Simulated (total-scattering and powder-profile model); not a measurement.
# MgF₂: G(r) from the crystal structure

Sellaite (MgF₂) (space group P4₂/mnm, No. 136), a = 4.625 Å and c = 3.052 Å. G(r) = 4πr(ρ(r) − ρ₀) was simulated for neutrons from the atoms' positions and thermal motion, cut at Q = 30 Å⁻¹ as a measurement would be.

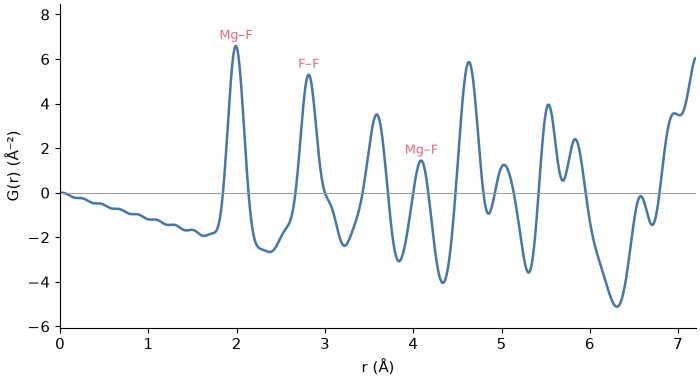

The first peak, at 1.99 Å, comes from Mg–F pairs: in the structure Mg has six F neighbours at 1.99 Å. Next come F–F pairs at 2.58 Å. Below the first distance there are no pairs, so G(r) falls along −4πρ₀r, here with ρ₀ = 0.092 atoms/Å³; the ripples on that line and between the peaks come from the cut at Q = 30 Å⁻¹.

| pair | distance (Å) | neighbours per first atom |
| --- | --- | --- |
| Mg–F | 1.99 | 6 |
| F–F | 2.58 | 1 |
| F–F | 2.81 | 8 |
| F–F | 3.05 | 2 |
| Mg–Mg | 3.05 | 2 |
| F–F | 3.34 | 2 |
| Mg–F | 3.52 to 3.64 | 8 |
